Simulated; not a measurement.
# ZrSe₂: electron bands

ZrSe₂, trigonal, space group P3̄m1 (No. 164), with a = 3.766 Å and c = 6.150 Å. The plot shows bands taken from a PBE calculation by the program (a plane-wave cutoff of 420 eV and 12 × 12 × 4 k-points). Dots are the computed points. Zero is the top of the valence band.

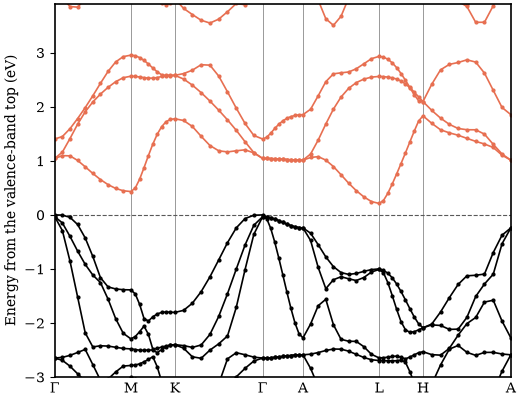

## Questions

1. Where on the path is the highest filled state?
2. Where is the bottom of the conduction band?
3. Is the gap on this path direct, and how large is it?

## Answers

1. At Γ.
2. At L.
3. Indirect, 0.21 eV; the smallest vertical gap is 1.04 eV.

Gaps from PBE tend to fall short of measured ones, often by a third or more. Spin–orbit coupling isn't included.

The run (SCF and bands, PBE, ZrSe2, 3 atoms, k-mesh 12×12×4, cutoff 420 eV) took 7 s on 1 × NVIDIA H100 80GB HBM3 (shared by up to 6 runs) with 3 threads of AMD EPYC 7R13 (Zen 3), shared host.
